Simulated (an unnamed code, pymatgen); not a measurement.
# Which functional gets the lattice constants of CaMg₂ right?

CaMg₂ (space group P6₃/mmc, No. 194), a = 6.261 Å and c = 10.157 Å, as measured (doi:10.1021/ic020596m). The cell and the atoms were relaxed at zero pressure with three functionals in the unnamed code.

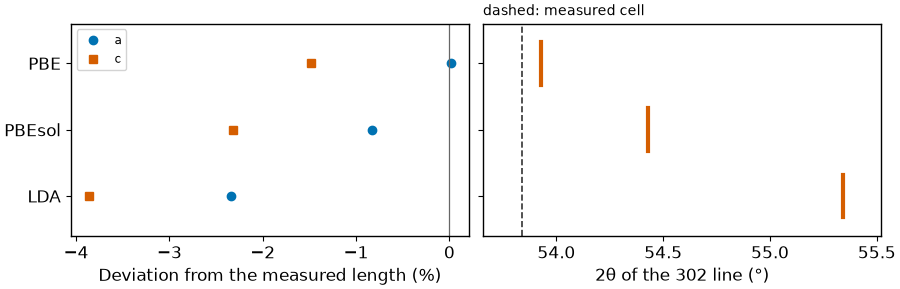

The volume deviates by −8.3 % with LDA, the smallest cell, to −1.4 % with PBE, the largest. LDA, PBEsol and PBE follow in their usual order: LDA binds most strongly, PBE least. Measured against experiment, every functional gives a smaller c/a, by 1.4 % or more. That can be an error that they share or lie with the measured cell, its temperature for one. In a powder pattern that matters: with Cu Kα radiation (1.5418 Å) the (302) line stands at 53.84° for the measured cell and between 53.93° and 55.34° for the computed ones. The computed cells leave out thermal expansion and zero-point motion, which usually make a real cell slightly larger; it was measured at 293 K.

| functional | a (Å) | c (Å) | volume (%) |
| --- | --- | --- | --- |
| measured | 6.261 | 10.157 |  |
| LDA | 6.115 | 9.765 | −8.3 |
| PBEsol | 6.209 | 9.922 | −3.9 |
| PBE | 6.262 | 10.007 | −1.4 |

What the underlying runs cost (CaMg2), all on 4 threads of Arm Neoverse V1, shared host:

| program | run | level | atoms | k-mesh | cutoff | wall time |
| --- | --- | --- | --- | --- | --- | --- |
| pymatgen | X-ray powder pattern | – | – | – | – | 1.6 s |
| unnamed code | cell relaxation | PBEsol | 12 | 6×6×4 | 420 eV | 33 s |
| unnamed code | cell relaxation | LDA | 12 | 6×6×4 | 420 eV | 27 s |
| unnamed code | cell relaxation | PBE | 12 | 6×6×4 | 420 eV | 29 s |
